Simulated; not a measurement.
**Run report: C, geometry relaxation (part 1 of 2)**

- system: C (slab, 6 atoms in the cell)
- method: DFT LDA, scalar-relativistic, plane waves, PAW, PAW set soft_1, no spin polarisation

The structure derives from an entry of the Crystallography Open Database. The input holds or restrains some coordinates. Forces given for the steps count only the free coordinates. Figures and captions count atoms from 1; the log counts them from 0 in places.

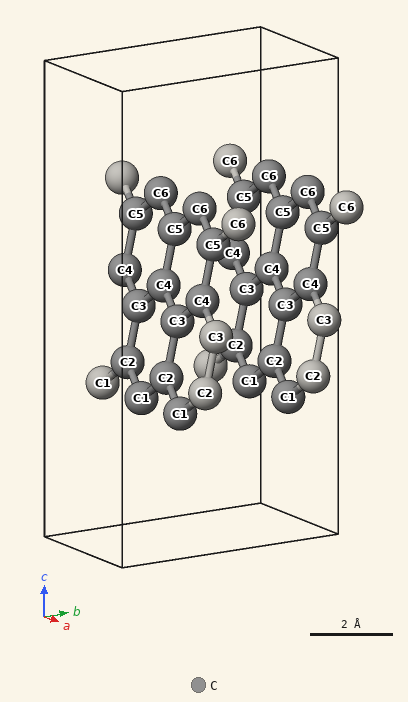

*The input geometry (ball-and-stick view of the 2 × 2 repeat of the cell, with the vacuum cut short, seen slightly off an axis; neighbours outside the cell are drawn fainter; atoms are numbered from 1 in the order of the input). An atom can appear more than once, as a periodic image.*

Near neighbours in the periodic cell (some may lie outside the picture): C has 2 C at 1.41 Å; C has 3 C at 1.41 Å.

The input
```yaml
crystal:
  lattice:
    - [2.444633164, 0.0, 0.0]
    - [-1.222316582, 3.3869645846, 0.0]
    - [0.0, 0.0, 18.8312022581]
  atoms:
    - { symbol: C, position: [0.8041588806, 0.6083177611, 0.3717234781] }
    - { symbol: C, position: [0.3260816318, 0.6521632635, 0.408359725] }
    - { symbol: C, position: [0.3692791367, 0.7385582734, 0.4816818765] }
    - { symbol: C, position: [0.8912018879, 0.7824037758, 0.5183181235] }
    - { symbol: C, position: [0.9343993929, 0.8687987857, 0.591640275] }
    - { symbol: C, position: [0.4563221441, 0.9126442881, 0.6282765219] }
basis:
  ecutwfc: 420
kpoints:
  mp_grid: { grid: [11, 8, 1] }
hamiltonian:
  xc: lda
  pseudopotentials: { kind: paw, paw: { folder: soft_1 } }
scf:
  occupations: { method: gaussian, width: 0.05 }
output:
  forces: true
  eigenvalues: true
  write_density: true
  write_potential: true
  elf: true
  volumetric_format: npy
relax:
  adjacent_minimum: "off"
  f_tol: 0.03
  max_steps: 50
  constraints: [{ sites: [0, 1, 2] }]
efield:
  axis: 3
  dipole_correction: true
  ramp_width: 0.04
```

Run on 2 threads of Arm Neoverse N1, 98 GiB of memory available, shared host.

Launched with:
```bash
dft run input.yaml --threads 2 --pin off --max-ram 6144MiB --backend cpu --events-out ev --progress --plain --runs-dir out
```

The program's output
```
Warning: [file] the record states the generating functional pbe (its physics header spells it `PBE`), which answers neither for hamiltonian.xc's functional nor for the lda family's — results may be inconsistent (PPs are generated against a specific XC)
Warning: crystal.symmetry: narrowed to the stabiliser of the k-point mesh — unitary ops 2 → 1; excluded 1 operation that carries a point of the 11×8×1 mesh (shift [0, 0, 0]) off the mesh (the run samples exactly the mesh kpoints.mp_grid names, as under crystal.symmetry.detect: false, and its converged state has the mesh's symmetry, not the crystal's; ε∞, the Born charges and the force constants of a linear response (`dielectric:` by the response, `phonons.method: dfpt`) are averaged over those of the crystal's operations that the state keeps within a tolerance, where `mesh_tensors`, `unaveraged_element` or `gamma_mean_max_change_ev_ang2` stands beside them; a row that `dielectric.field_direction` solves alone is averaged likewise, with nothing beside; a Γ-centred mesh of equal divisions is mapped onto itself by every operation and keeps the whole group, as does a half-shifted one under kpoints.further_shifts: images)
Engine: dft, aarch64-unknown-linux-gnu
Pseudopotentials: kind: paw
Pseudopotential: C, paw, valence charge 4, recommended cutoff 420 eV (normal), [file]
Functional definition: SPW92
  exchange = slater_x
  correlation = pw_c
Crystal: 6 atoms, lattice volume = 155.920 Å³
Basis set: ecut = 420 eV, 2997 PW (Γ)
Bands: 18, of which v1, the nominal top of the filled ones, is band 12 counted from 1 (11 counted from 0)
Symmetry: 1 space group operations
k-points: 45 of 88 (time reversal used)
Non-local potential: C, projectors of the file, l = 0: 2, l = 1: 2, l = 2: 1
PAW form: soft (Blöchl's): semilocal exchange-correlation on the pseudo side does not see the compensation charge
PAW frozen core: C, regenerated for the run's functional, and the local potential with it (the file was generated under x = pbe(κ = 0.804, μ = 0.2195149727645171), c = pbe(β = 0.06672455060314922))
PAW one-centre angular grid: C, 110 points (default); XC on 64 Gauss nodes
Initial density: superposition of atomic densities (neutral atoms: chi_scale 0, normalization atom)
Initial wavefunctions: pseudopotential atomic-orbital guess
Functional: x = slater, c = lda
SCF iter   1: F=—  HF=-1454.024609 eV  |F-HF|=—  |Δ(HF+E_count)|=         —  Δρ=7.36e-2  dr2=7.49e0  ethr=3.10e-3  p=0.000 e·Å  D=3.88e-14 V/Å  ΔV_dip=-0.00 eV  dr2_dipole=1.97e-6  V_vac-E_F(+/−)=8.88/8.88 eV  ⟨swp⟩=7.9  Hψ=5227  notcnv=0  defer=6
efield: sawtooth ramp at fractional position 0.9800 (placed from the atoms, in the widest stretch of the axis that holds none; the zero of the levels goes with the place), width 0.0400; the density the first Hamiltonian is built on has a dipole p = 0.000 e·Å; the dipole correction subtracts the counter field D = 3.88e-14 V/Å, which shifts the + side's vacuum level by -0.00 eV against the − side's; the planar-averaged density in the ramp window peaks in size at 4.8e-7 e/Å³
preconditioner: auto → LDOS  [metal: Δε(μ)=0.010 eV  Ē_g=14.126 eV  σ=0.050 eV  W_gap=0.11  n_scr=20 (ndim 8)  ℏωp=14.6 eV  f_vac=0.569  D(μ)=6.04/eV (n_scr^D=36)  β→1.0]
SCF iter   2: F=—  HF=-1451.090032 eV  |F-HF|=—  |Δ(HF+E_count)|=    2.93e0  Δρ=1.99e-2  dr2=1.68e0  ethr=3.10e-3  p=0.000 e·Å  D=1.97e-5 V/Å  ΔV_dip=-0.00 eV  dr2_dipole=3.63e-4  V_vac-E_F(+/−)=8.28/8.28 eV  ⟨swp⟩=3.7  Hψ=2542  notcnv=0  defer=57
SCF iter   3: F=—  HF=-1450.852069 eV  |F-HF|=—  |Δ(HF+E_count)|=   2.38e-1  Δρ=1.01e-2  dr2=3.21e-1  ethr=3.10e-3  p=0.000 e·Å  D=5.47e-5 V/Å  ΔV_dip=-0.00 eV  dr2_dipole=2.43e-4  V_vac-E_F(+/−)=7.89/7.89 eV  ⟨swp⟩=3.2  Hψ=1874  notcnv=0  defer=58
SCF iter   4: F=—  HF=-1450.812018 eV  |F-HF|=—  |Δ(HF+E_count)|=   4.01e-2  Δρ=8.93e-3  dr2=1.76e-1  ethr=1.34e-3  p=-0.000 e·Å  D=-1.27e-4 V/Å  ΔV_dip=0.00 eV  dr2_dipole=4.11e-4  V_vac-E_F(+/−)=7.40/7.40 eV  ⟨swp⟩=3.5  Hψ=1466  notcnv=0  defer=58
SCF iter   5: F=—  HF=-1450.778550 eV  |F-HF|=—  |Δ(HF+E_count)|=   3.35e-2  Δρ=2.05e-3  dr2=1.21e-2  ethr=7.34e-4  p=-0.000 e·Å  D=-6.55e-5 V/Å  ΔV_dip=0.00 eV  dr2_dipole=9.00e-7  V_vac-E_F(+/−)=7.20/7.20 eV  ⟨swp⟩=3.1  Hψ=1283  notcnv=0  defer=57
SCF iter   6: F=—  HF=-1450.777155 eV  |F-HF|=—  |Δ(HF+E_count)|=   1.40e-3  Δρ=6.15e-4  dr2=6.88e-4  ethr=5.02e-5  p=-0.000 e·Å  D=-3.65e-5 V/Å  ΔV_dip=0.00 eV  dr2_dipole=1.46e-6  V_vac-E_F(+/−)=7.07/7.07 eV  ⟨swp⟩=2.2  Hψ=1243  notcnv=0  defer=62
SCF iter   7: F=—  HF=-1450.777259 eV  |F-HF|=—  |Δ(HF+E_count)|=   1.04e-4  Δρ=1.68e-4  dr2=6.55e-5  ethr=2.87e-6  p=-0.000 e·Å  D=-3.13e-5 V/Å  ΔV_dip=0.00 eV  dr2_dipole=1.95e-6  V_vac-E_F(+/−)=7.04/7.04 eV  ⟨swp⟩=2.4  Hψ=1235  notcnv=0  defer=62
SCF iter   8: F=-1450.777264 eV  HF=-1450.777265 eV  |F-HF|=1.46e-6  |Δ(HF+E_count)|=   6.16e-6  Δρ=5.03e-5  dr2=5.54e-6  ethr=9.38e-8  p=-0.000 e·Å  D=-9.28e-6 V/Å  ΔV_dip=0.00 eV  dr2_dipole=4.23e-7  V_vac-E_F(+/−)=7.03/7.03 eV  ⟨swp⟩=21.6  Hψ=8871  notcnv=0
SCF 1 converged in 8 iterations: F = -1450.777264 eV  dr2 = 5.54e-6
  Residual-converged pass: ⟨swp⟩=1.0  Hψ=990  notcnv=0  max |occ|·‖R‖ = 7.0e-9 eV (tolerance 1.0e-8 eV)  dr2=5.54e-6  dr2_onsite=5.88e-8  max |Δocc| = 6.4e-10
  greatest PAW one-centre occupation: 0.686 electrons in one spin orbital (limit 2), on the C atom at site 5 (counted from 0), in its partial waves of l = 0
relax step   1: F+E_penalty+E_count = -1450.77726375 eV  Δ(F+E_penalty+E_count) = +0.000e0 eV  max|allowed force component| = 3.248e0 eV/Å  Δτ_max = 0.0000 Å  (8 SCF iters, dr2 threshold 2.25e-5 eV, accepted)
Initial density: handed on by an earlier stage of this run
Initial wavefunctions: those handed on with the density
iter 1 solved again at ethr=1.66e-3 eV; its pass at ethr=3.10e-3 eV (dr2=3.98e-1 eV) is discarded
SCF iter   1: F=—  HF=-1450.866486 eV  |F-HF|=—  |Δ(HF+E_count)|=         —  Δρ=6.69e-3  dr2=3.67e-1  ethr=1.66e-3  p=-0.000 e·Å  D=-9.26e-6 V/Å  ΔV_dip=0.00 eV  dr2_dipole=1.64e-1  V_vac-E_F(+/−)=7.00/7.00 eV  ⟨swp⟩=1.0  Hψ=3314  notcnv=0  defer=61
efield: sawtooth ramp at fractional position 0.9800 (handed on by an earlier solve), width 0.0400; the density the first Hamiltonian is built on has a dipole p = -0.000 e·Å; the dipole correction subtracts the counter field D = -9.26e-6 V/Å, which shifts the + side's vacuum level by +0.00 eV against the − side's; the planar-averaged density in the ramp window peaks in size at 7.9e-7 e/Å³
preconditioner: auto → LDOS  [metal: Δε(μ)=0.026 eV  Ē_g=13.261 eV  σ=0.050 eV  W_gap=0.29  n_scr=20 (ndim 8)  ℏωp=14.6 eV  f_vac=0.577  D(μ)=4.02/eV (n_scr^D=26)  β→1.0]
SCF iter   2: F=—  HF=-1450.859790 eV  |F-HF|=—  |Δ(HF+E_count)|=   6.70e-3  Δρ=4.46e-3  dr2=1.09e-1  ethr=1.53e-3  p=0.009 e·Å  D=1.09e-2 V/Å  ΔV_dip=-0.21 eV  dr2_dipole=4.24e-2  V_vac-E_F(+/−)=6.87/7.07 eV  ⟨swp⟩=2.1  Hψ=827  notcnv=0  defer=61
SCF iter   3: F=—  HF=-1450.855967 eV  |F-HF|=—  |Δ(HF+E_count)|=   3.82e-3  Δρ=1.03e-3  dr2=3.61e-3  ethr=4.55e-4  p=0.007 e·Å  D=8.27e-3 V/Å  ΔV_dip=-0.16 eV  dr2_dipole=9.00e-4  V_vac-E_F(+/−)=6.90/7.05 eV  ⟨swp⟩=1.8  Hψ=865  notcnv=0  defer=61
SCF iter   4: F=—  HF=-1450.855469 eV  |F-HF|=—  |Δ(HF+E_count)|=   4.99e-4  Δρ=3.25e-4  dr2=2.14e-4  ethr=1.50e-5  p=0.007 e·Å  D=8.68e-3 V/Å  ΔV_dip=-0.16 eV  dr2_dipole=5.76e-6  V_vac-E_F(+/−)=6.89/7.05 eV  ⟨swp⟩=2.1  Hψ=1269  notcnv=0  defer=61
SCF iter   5: F=—  HF=-1450.855463 eV  |F-HF|=—  |Δ(HF+E_count)|=   5.93e-6  Δρ=1.33e-4  dr2=8.80e-5  ethr=4.17e-7  p=0.008 e·Å  D=9.65e-3 V/Å  ΔV_dip=-0.18 eV  dr2_dipole=1.70e-5  V_vac-E_F(+/−)=6.87/7.06 eV  ⟨swp⟩=19.6  Hψ=8809  notcnv=0
SCF iter   6: F=-1450.855468 eV  HF=-1450.855466 eV  |F-HF|=1.94e-6  |Δ(HF+E_count)|=   3.47e-6  Δρ=4.17e-5  dr2=3.21e-6  ethr=3.67e-7  p=0.009 e·Å  D=1.02e-2 V/Å  ΔV_dip=-0.19 eV  dr2_dipole=1.04e-7  V_vac-E_F(+/−)=6.87/7.06 eV  ⟨swp⟩=15.3  Hψ=7486  notcnv=0
SCF 2 converged in 6 iterations: F = -1450.855468 eV  dr2 = 3.21e-6
  greatest PAW one-centre occupation: 0.689 electrons in one spin orbital (limit 2), on the C atom at site 5 (counted from 0), in its partial waves of l = 0
relax step   2: F+E_penalty+E_count = -1450.85546819 eV  Δ(F+E_penalty+E_count) = -7.820e-2 eV  max|allowed force component| = 2.015e0 eV/Å  Δτ_max = 0.0359 Å  (6 SCF iters, dr2 threshold 1.00e-4 eV, accepted)
SCF iter   1: F=—  HF=-1450.939235 eV  |F-HF|=—  |Δ(HF+E_count)|=         —  Δρ=1.09e-2  dr2=1.16e0  ethr=3.10e-3  p=0.009 e·Å  D=1.02e-2 V/Å  ΔV_dip=-0.19 eV  dr2_dipole=5.20e-1  V_vac-E_F(+/−)=6.83/7.02 eV  ⟨swp⟩=3.2  Hψ=2333  notcnv=0  defer=60
efield: sawtooth ramp at fractional position 0.9800 (handed on by an earlier solve), width 0.0400; the density the first Hamiltonian is built on has a dipole p = 0.009 e·Å; the dipole correction subtracts the counter field D = 1.02e-2 V/Å, which shifts the + side's vacuum level by -0.19 eV against the − side's; the planar-averaged density in the ramp window peaks in size at 1.3e-6 e/Å³
preconditioner: auto → LDOS  [metal: Δε(μ)=0.013 eV  Ē_g=13.338 eV  σ=0.050 eV  W_gap=0.14  n_scr=20 (ndim 8)  ℏωp=14.6 eV  f_vac=0.578  D(μ)=3.96/eV (n_scr^D=26)  β→1.0]
SCF iter   2: F=—  HF=-1450.920012 eV  |F-HF|=—  |Δ(HF+E_count)|=   1.92e-2  Δρ=6.41e-3  dr2=3.49e-1  ethr=3.10e-3  p=0.025 e·Å  D=2.85e-2 V/Å  ΔV_dip=-0.54 eV  dr2_dipole=1.43e-1  V_vac-E_F(+/−)=6.58/7.12 eV  ⟨swp⟩=1.9  Hψ=1234  notcnv=0  defer=60
SCF iter   3: F=—  HF=-1450.912951 eV  |F-HF|=—  |Δ(HF+E_count)|=   7.06e-3  Δρ=1.24e-3  dr2=8.06e-3  ethr=1.46e-3  p=0.021 e·Å  D=2.43e-2 V/Å  ΔV_dip=-0.46 eV  dr2_dipole=3.62e-3  V_vac-E_F(+/−)=6.64/7.09 eV  ⟨swp⟩=1.7  Hψ=793  notcnv=0  defer=61
SCF iter   4: F=—  HF=-1450.912300 eV  |F-HF|=—  |Δ(HF+E_count)|=   6.51e-4  Δρ=3.61e-4  dr2=3.68e-4  ethr=3.36e-5  p=0.022 e·Å  D=2.61e-2 V/Å  ΔV_dip=-0.49 eV  dr2_dipole=4.23e-5  V_vac-E_F(+/−)=6.61/7.10 eV  ⟨swp⟩=2.3  Hψ=1259  notcnv=0  defer=61
SCF iter   5: F=—  HF=-1450.912310 eV  |F-HF|=—  |Δ(HF+E_count)|=   9.97e-6  Δρ=1.74e-4  dr2=1.12e-4  ethr=1.54e-6  p=0.023 e·Å  D=2.71e-2 V/Å  ΔV_dip=-0.51 eV  dr2_dipole=1.42e-5  V_vac-E_F(+/−)=6.59/7.10 eV  ⟨swp⟩=2.4  Hψ=1139  notcnv=0  defer=61
SCF iter   6: F=-1450.912301 eV  HF=-1450.912301 eV  |F-HF|=1.20e-8  |Δ(HF+E_count)|=   8.73e-6  Δρ=6.03e-5  dr2=1.11e-5  ethr=4.17e-7  p=0.024 e·Å  D=2.79e-2 V/Å  ΔV_dip=-0.53 eV  dr2_dipole=6.99e-7  V_vac-E_F(+/−)=6.58/7.11 eV  ⟨swp⟩=20.7  Hψ=8389  notcnv=0
SCF 3 converged in 6 iterations: F = -1450.912301 eV  dr2 = 1.11e-5
  greatest PAW one-centre occupation: 0.694 electrons in one spin orbital (limit 2), on the C atom at site 5 (counted from 0), in its partial waves of l = 0
relax step   3: F+E_penalty+E_count = -1450.91230099 eV  Δ(F+E_penalty+E_count) = -5.683e-2 eV  max|allowed force component| = 2.446e-1 eV/Å  Δτ_max = 0.0465 Å  (6 SCF iters, dr2 threshold 1.00e-4 eV, accepted)
iter 1 solved again at ethr=1.64e-5 eV; its pass at ethr=3.10e-3 eV (dr2=3.94e-3 eV) is discarded
SCF iter   1: F=—  HF=-1450.914957 eV  |F-HF|=—  |Δ(HF+E_count)|=         —  Δρ=1.74e-3  dr2=3.84e-3  ethr=1.64e-5  p=0.024 e·Å  D=2.79e-2 V/Å  ΔV_dip=-0.53 eV  dr2_dipole=3.39e-5  V_vac-E_F(+/−)=6.59/7.11 eV  ⟨swp⟩=2.2  Hψ=3083  notcnv=0  defer=65
efield: sawtooth ramp at fractional position 0.9800 (handed on by an earlier solve), width 0.0400; the density the first Hamiltonian is built on has a dipole p = 0.024 e·Å; the dipole correction subtracts the counter field D = 2.79e-2 V/Å, which shifts the + side's vacuum level by -0.53 eV against the − side's; the planar-averaged density in the ramp window peaks in size at 1.6e-6 e/Å³
preconditioner: auto → LDOS  [metal: Δε(μ)=0.023 eV  Ē_g=13.295 eV  σ=0.050 eV  W_gap=0.26  n_scr=20 (ndim 8)  ℏωp=14.6 eV  f_vac=0.578  D(μ)=3.84/eV (n_scr^D=26)  β→1.0]
SCF iter   2: F=—  HF=-1450.913972 eV  |F-HF|=—  |Δ(HF+E_count)|=   9.85e-4  Δρ=7.43e-4  dr2=8.07e-4  ethr=1.60e-5  p=0.025 e·Å  D=2.88e-2 V/Å  ΔV_dip=-0.54 eV  dr2_dipole=1.13e-8  V_vac-E_F(+/−)=6.57/7.11 eV  ⟨swp⟩=2.2  Hψ=1402  notcnv=0  defer=65
SCF iter   3: F=—  HF=-1450.913757 eV  |F-HF|=—  |Δ(HF+E_count)|=   2.15e-4  Δρ=3.17e-4  dr2=5.15e-4  ethr=3.36e-6  p=0.025 e·Å  D=2.91e-2 V/Å  ΔV_dip=-0.55 eV  dr2_dipole=1.60e-4  V_vac-E_F(+/−)=6.57/7.11 eV  ⟨swp⟩=2.2  Hψ=1376  notcnv=0  defer=65
SCF iter   4: F=—  HF=-1450.913749 eV  |F-HF|=—  |Δ(HF+E_count)|=   8.46e-6  Δρ=1.94e-4  dr2=1.60e-4  ethr=2.15e-6  p=0.025 e·Å  D=2.92e-2 V/Å  ΔV_dip=-0.55 eV  dr2_dipole=3.87e-5  V_vac-E_F(+/−)=6.56/7.11 eV  ⟨swp⟩=1.0  Hψ=754  notcnv=0  defer=65
SCF iter   5: F=—  HF=-1450.913750 eV  |F-HF|=—  |Δ(HF+E_count)|=   9.46e-7  Δρ=8.17e-5  dr2=4.59e-5  ethr=6.66e-7  p=0.025 e·Å  D=2.94e-2 V/Å  ΔV_dip=-0.55 eV  dr2_dipole=1.59e-5  V_vac-E_F(+/−)=6.56/7.11 eV  ⟨swp⟩=1.0  Hψ=745  notcnv=0  defer=65
SCF iter   6: F=-1450.913752 eV  HF=-1450.913752 eV  |F-HF|=1.98e-7  |Δ(HF+E_count)|=   1.92e-6  Δρ=1.90e-5  dr2=5.70e-7  ethr=1.56e-8  p=0.025 e·Å  D=2.95e-2 V/Å  ΔV_dip=-0.56 eV  dr2_dipole=4.75e-8  V_vac-E_F(+/−)=6.56/7.11 eV  ⟨swp⟩=17.9  Hψ=7756  notcnv=0
SCF 4 converged in 6 iterations: F = -1450.913752 eV  dr2 = 5.70e-7
relax step   4: F+E_penalty+E_count = -1450.91375163 eV  Δ(F+E_penalty+E_count) = -1.451e-3 eV  max|allowed force component| = 6.116e-2 eV/Å  Δτ_max = 0.0178 Å  (6 SCF iters, dr2 threshold 3.74e-6 eV, accepted)
```
